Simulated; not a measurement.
**SiH₃: single-point calculation**

System: SiH₃, multiplicity 2.
Method: UKS SPW92 (LDA)/def2-TZVPP.

The geometry comes from this level: PBE0-D4/def2-TZVP.

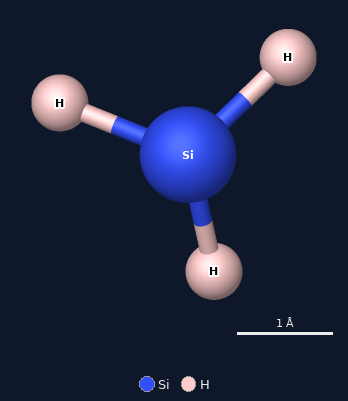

Fig. 1: The input geometry (ball-and-stick view, seen at a tilt). Bond lengths as drawn: H–Si 1.49 Å.

**Summary**

- outcome: converged
- total energy: −7892.1478 eV
- ⟨S²⟩: 0.752
- SCF solution under orbital rotations: stable
- hardware: 8 threads of Arm Neoverse V2, 23 GiB of memory available, shared host
- peak memory: 0.5 GiB

**Input file**
```yaml
crystal:
  periodic: [false, false, false]
  atoms:
    - {symbol: Si, position_ang: [-0.562611, -0.548402, -2.348898]}
    - {symbol: H, position_ang: [-1.357704, -1.651516, -1.749620]}
    - {symbol: H, position_ang: [-1.271071, 0.058372, -3.505652]}
    - {symbol: H, position_ang: [0.795995, -1.011806, -2.733102]}
basis:
  gaussian: {orbitals: def2-TZVPP}
magnetization: {spin_polarized: true, initial_magnetization: 1}
hamiltonian: {xc: lda}
```

Command:
```bash
dft run in.yaml --threads 8 --pin off --events-out ev --progress --plain --max-ram 19148MiB
```

**The program's output**
```
Functional definition: SPW92
  name "SPW92"
  cite "Dirac, Proc. Camb. Phil. Soc. 26, 376 (1930) doi:10.1017/S0305004100016108"
  cite "Slater, Phys. Rev. 81, 385 (1951) doi:10.1103/PhysRev.81.385"
  cite "Perdew & Wang, Phys. Rev. B 45, 13244 (1992) doi:10.1103/PhysRevB.45.13244"
  exchange = slater_x
  correlation = pw_c
465 factors; their error is unknown
mean field evaluation 1: about -7891.2761 eV, gradient 1.1e1 eV
mean field evaluation 2: about -7891.8388 eV, gradient 6.9e0 eV
mean field evaluation 4: about -7892.1651 eV, gradient 6.8e-2 eV
mean field evaluation 8: about -7892.1478 eV, gradient 2.2e-2 eV
mean field -7892.14777109 eV, -290.0310810977 hartree, gradient 5.0e-6 eV, S^2 0.751578; 0 other end points of the search recorded, 0 dependent functions left out
reference -7892.14780152 eV, -290.0310822158 hartree; 9, 8 occupied and 75, 76 virtual orbitals, 465 factors
Total energy: -7892.14780152 eV, -290.0310822158 hartree
```

Cost: the run behind this (4 atoms in its input) took 0.15 s on 8 threads of Arm Neoverse V2. The machine was shared, so the time is rough. The program was a development build.
